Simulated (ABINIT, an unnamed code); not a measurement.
# CdCl2 (P-4m2): Bethe-Salpeter spectra with ABINIT, part 3 of 3

How far does the k mesh set the exciton binding of CdCl2 (P-4m2)?

ABINIT 10.8.3 and the unnamed code; LDA and many-body steps on it, plane waves. Known limits of the many-body steps: not at the basis limit; d shell near the gap, gap tends to lie low; no spin-orbit coupling; coarse k mesh; bindings not settled in the k mesh.

So far. Step 12 (Empty states on the mesh, 4×4×4 mesh, 32 bands): On this mesh the gap is 2.898 eV.

**13. Denser, shifted k mesh (4×4×4)**

This step: Bethe-Salpeter equation on LDA with a scissors shift, plane waves, norm-conserving pseudopotentials.

run.abi

```
acell 3*1.0 Angstrom
rprim 
  4.077075690000 0.000000000000 0.000000000000
  0.000000000000 4.077075690000 0.000000000000
  0.000000000000 0.000000000000 5.346555530000
ntypat 2
znucl 48 17
natom 3
typat 1 2 2
xred 
  0.500000000000 0.500000000000 0.500000000000
  0.000000000000 0.500000000000 0.231148640000
  0.500000000000 0.000000000000 0.768851360000
pp_dirpath "pseudos"
pseudos "Cd.upf, Cl.upf"
ecut 47
ngkpt 4 4 4
nshiftk 1
shiftk 0.11 0.21 0.31
kptopt 3
chksymbreak 0
istwfk *1
occopt 1
irdwfk 1
optdriver 99
bs_calctype 1
mbpt_sciss 2.488 eV
bs_loband 12
nband 20
bs_exchange_term 1
bs_coulomb_term 21
bs_coupling 0
bs_algorithm 2
bs_freq_mesh 0 11 0.1 eV
zcut 0.15 eV
ecuteps 3
ecutwfn 23.5
inclvkb 2
mdf_epsinf 3.21
irdden 1
bs_haydock_niter 300
bs_haydock_tol -0.02 0
indata_prefix "in"
outdata_prefix "out"
tmpdata_prefix "tmp"
```

On the command line:

```console
> OMP_NUM_THREADS=1 mpirun -n 4 abinit run.abi > log
```

Numbers of over 12 decimals in the logs are rounded to 6 here.

Log:

```text
.Version 10.8.3 of ABINIT. v10.8.2 released Aug 2026.

 Symmetries : space group P-4 m 2 (#115); Bravais tP (primitive tetrag.)
[... echo of the input left out ...]
== DATASET  1 ==================================================================
-   mpi_nproc: 4, omp_nthreads: 1 (-1 if OMP is not activated)

--- !DatasetInfo
iteration_state: {dtset: 1, }
dimensions: {natom: 3, nkpt: 64, mband: 20, nsppol: 1, nspinor: 1, nspden: 1, mpw: 3280, }
cutoff_energies: {ecut:  23.5, pawecutdg:  -1.0, }
[...]
0.1000   2.6608   0.0017   2.1656   0.0005   2.3793   0.0009
   0.2000   2.6625   0.0035   2.1661   0.0010   2.3803   0.0019
[...]
0.8000   2.6985   0.0149   2.1763   0.0041   2.3991   0.0077
   0.9000   2.7091   0.0171   2.1792   0.0047   2.4046   0.0088

== END DATASET(S) ==============================================================
================================================================================

 -outvars: echo values of variables after computation  --------
           etotal      0.0000000000E+00
            nband          20
             nkpt          64
          spgroup         115
 [... the other variables as echoed above ...]

 Calculation completed.
```

Numbers from this step:

| Item | Value |
| --- | --- |
| direct gap of the transition levels | 5.385 eV |
| transitions in the window | 1152 |
| Coulomb term of one mesh cell | 0.7130 eV |

**14. Screening cutoff above the file's**

Edit run.abi of step 13 so:

```diff
@@ -16,6 +16,6 @@
 ecut 47
-ngkpt 4 4 4
+ngkpt 2 2 2
 nshiftk 1
-shiftk 0.11 0.21 0.31
-kptopt 3
+shiftk 0 0 0
+kptopt 1
 chksymbreak 0
@@ -27,17 +27,14 @@
 mbpt_sciss 2.488 eV
-bs_loband 12
-nband 20
+bs_loband 13
+nband 19
 bs_exchange_term 1
-bs_coulomb_term 21
+bs_coulomb_term 11
 bs_coupling 0
-bs_algorithm 2
-bs_freq_mesh 0 11 0.1 eV
+bs_algorithm 1
+bs_freq_mesh 0 8 0.05 eV
 zcut 0.15 eV
-ecuteps 3
+ecuteps 10.8
 ecutwfn 23.5
 inclvkb 2
-mdf_epsinf 3.21
-irdden 1
-bs_haydock_niter 300
-bs_haydock_tol -0.02 0
+irdscr 1
 indata_prefix "in"
```

Log:

```text
.Version 10.8.3 of ABINIT. v10.8.2 released Aug 2026.

 Symmetries : space group P-4 m 2 (#115); Bravais tP (primitive tetrag.)
[... echo of the input left out ...]
== DATASET  1 ==================================================================
-   mpi_nproc: 4, omp_nthreads: 1 (-1 if OMP is not activated)

--- !DatasetInfo
iteration_state: {dtset: 1, }
dimensions: {natom: 3, nkpt: 6, mband: 19, nsppol: 1, nspinor: 1, nspden: 1, mpw: 3294, }
cutoff_energies: {ecut:  23.5, pawecutdg:  -1.0, }
electrons: {nelect:   3.40000000E+01, charge:   0.00000000E+00, occopt:   1.00000000E+00, tsmear:   1.00000000E-02, }

 Exciton: Calculation of dielectric properties by solving the Bethe-Salpeter equation
 in frequency domain and reciprocal space on a transitions basis set.
 Based on a program developed by L. Reining, V. Olevano, F. Sottile,
 S. Albrecht, and G. Onida. Incorporated in ABINIT by M. Giantomassi.

.Using double precision arithmetic ; gwpc =  8

[... cell and pseudopotentials left out ...]
--------------------------------------------------------------------------------

 ==== K-mesh for the wavefunctions ====
 Number of points in the irreducible wedge :     6
[... list of points left out ...]
 Together with  8 symmetry operations and time-reversal symmetry
 yields     8 points in the full Brillouin Zone.

 ==== Q-mesh for the screening function ====
 Number of points in the irreducible wedge :     6
[... list of points left out ...]
 Together with  8 symmetry operations and time-reversal symmetry
 yields     8 points in the full Brillouin Zone.

 vcoul_init : cutoff-mode = AUXILIARY_FUNCTION
 q-points for optical limit:   1
     1)      0.000010    0.000020    0.000030
 setmesh: FFT mesh size selected  =    24x   24x   32
[...]
q = (  0.000000  0.000000  1.608026) [r.l.u.]
 Number of electrons calculated from density =   33.9803; Expected =   34.0000
 average of density, n =  0.056658
 r_s =    1.6152
 omega_plasma =   22.9607 [eV]

. Writing resonant excitonic Hamiltonian on file out_BSR; file size=   0.00 [Gb].
 Direct diagonalization of the resonant excitonic Hamiltonian, Matrix size= 80
. Using LAPACK sequential version.
 Excitonic eigenvalues in eV up to n=   32
   4.09016   4.14499   4.41945   5.33698   5.34654   5.63545   5.63908   5.73239
   5.74186   5.93347   6.02530   6.08292   6.09302   6.25634   6.28420   6.59975
   6.60048   6.81401   6.83353   6.90827   7.03942   7.07630   7.29601   7.32827
   7.32963   7.33246   7.37863   7.38166   7.47232   7.47576   7.48819   7.55531

 First excitonic eigenvalue=    4.09 [eV]
 Last  excitonic eigenvalue=   11.16 [eV]

 GW  direct gap       5.20  0.00 [eV]
 EXC direct gap       4.09  0.00 [eV]
 EXC binding energy   1.11  0.00 [eV]

 Excitonic eigenvalues up to the GW energy gap [eV]
  1 (  4.09  0.00)
  2 (  4.14  0.00)
  3 (  4.42  0.00)

 Macroscopic dielectric function:
 omega [eV] <KS_RPA_nlf>  <GW_RPA_nlf>  <BSE>
   0.0000   3.3627   0.0000   2.4730   0.0000   2.8749   0.0000
   0.0500   3.3631   0.0027   2.4731   0.0005   2.8751   0.0011
   0.1000   3.3644   0.0053   2.4733   0.0010   2.8757   0.0022
[...]
0.4000   3.3913   0.0221   2.4783   0.0041   2.8866   0.0089
   0.4500   3.3991   0.0251   2.4798   0.0046   2.8898   0.0100

 Writing KS-RPA macroscopic dielectric function without local fields to file: out_RPA_NLF_MDF
 Writing GW-RPA macroscopic dielectric function without local fields to file: out_GW_NLF_MDF
 Writing EXC Macroscopic dielectric function to file: out_EXC_MDF

== END DATASET(S) ==============================================================
================================================================================

 -outvars: echo values of variables after computation  --------
           etotal      0.0000000000E+00
            nband          19
             nkpt           6
          spgroup         115
 [... the other variables as echoed above ...]

 Calculation completed.
```

The run ended normally, though the input holds a fault or crude settings.

The fault put into this input: screening cutoff above the file's.

**15. The runs together**

```
                           run   mesh  transitions  broadening (eV)  direct gap (eV)  lowest state (eV)  binding (eV)  mesh cell's term (eV)  tallest peak (eV)  height
                      excitons  2×2×2          144             0.15            5.198              4.087         1.111                  1.156               4.10    9.67
    triplet (no exchange term)  2×2×2           96             0.15            5.198              3.976         1.222                  1.156                  -       -
           beyond Tamm-Dancoff  2×2×2           96             0.15            5.198              4.090         1.108                  1.156               4.10    9.19
               model screening  2×2×2          144             0.15            5.198                  -             -                  1.426               4.00    8.80
denser, shifted k mesh (4×4×2)  4×4×2          576             0.15            5.617                  -             -                  0.898               5.90    3.87
denser, shifted k mesh (4×4×4)  4×4×4         1152             0.15            5.385                  -             -                  0.713               9.00    3.65
```

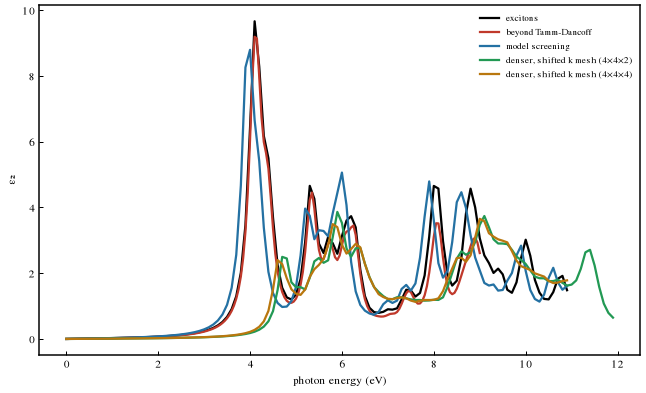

The spectra of the runs.

**16. Results**

```
excitons                       : lowest state 4.087 eV (not settled in the k mesh)
triplet (no exchange term)     : lowest state 3.976 eV (not settled in the k mesh)
beyond Tamm-Dancoff            : lowest state 4.090 eV (not settled in the k mesh)
model screening                : tallest peak 4.0 eV
denser, shifted k mesh (4×4×2) : tallest peak 5.9 eV
denser, shifted k mesh (4×4×4) : tallest peak 9.0 eV
```

What this shows: On the 2×2×2 mesh the lowest exciton lies at 4.087 eV, 1.111 eV below the direct gap; one cell of the mesh carries a screened Coulomb term of 1.16 eV by a cubic estimate, rough for this lattice, so this binding is not shown settled. Triplet (no exchange term), against «excitons (2×2×2)»: the lowest state moves by −0.111 eV (keys changed: nband, bs_exchange_term and bs_freq_mesh). Triplets are dark. Beyond Tamm-Dancoff, against «excitons (2×2×2)»: the lowest state stays within 0.01 eV (keys changed: nband, bs_coupling and bs_freq_mesh). Model screening, against «excitons (2×2×2)»: the tallest peak goes from 4.10 eV to 4.00 eV (keys changed: bs_coulomb_term, bs_algorithm, irdscr, mdf_epsinf, irdden, bs_haydock_niter and bs_haydock_tol). Denser, shifted k mesh (4×4×2), against «model screening (2×2×2)»: the tallest peak goes from 4.00 eV to 5.90 eV (keys changed: ngkpt, shiftk, kptopt, bs_freq_mesh and ecuteps). Denser, shifted k mesh (4×4×4), against «denser, shifted k mesh (4×4×2)»: the tallest peak goes from 5.90 eV to 9.00 eV (keys changed: ngkpt and bs_freq_mesh). For «beyond Tamm-Dancoff» the program prints the energy to 0.01 eV alone, so further digits and smaller shifts mean nothing. A rigid shift treats all transitions alike. In the G0W0 table the openings from the upper filled bands to the empty bands at the same k run from +2.34 to +2.49 eV (median +2.41), where the shift is +2.49 eV, so peaks stand off by such differences. Lines within a few meV of each other can be one level split by numerical noise, or distinct levels. Screening is static and electronic alone, and only transitions inside the band window count. The 2×2×2 mesh is coarse for this cell, which bears on the long-range parts of exchange and screening. A d shell, filled or nearly so, lies near the gap. One-shot GW converges very slowly in bands there, not always from below, and on a semilocal start the gap tends to come out low; starts rich in exact exchange can overshoot instead. The many-body steps are scalar-relativistic: spin-orbit coupling is not in them.

[Paths, hosts, dates, memory and timing lines, banners, echoed tables and standing remarks are left out of the program output.]

[Logs are printed without paths, hosts, clocks, repeated set-up lines and the standing remarks that a program may print on its own settings, such as how far it seeks lower states.]

[Runs of the session that timed out or met a known fault of the program may be left out.]

[Hosts, paths, dates, database ids (printed as entryN), source tags and the programs' standing remarks are cut or masked in the printed files.]

[G0W0 gaps are taken among the corrected bands and points alone; a level outside them can change the order at an edge.]

[Where the unnamed code stands beside ABINIT at settings called matched, ABINIT's density can come from a denser mesh and the files from another edition; pairs whose starting gaps differed by over 0.03 eV were left out, so agreement reads better than it is.]
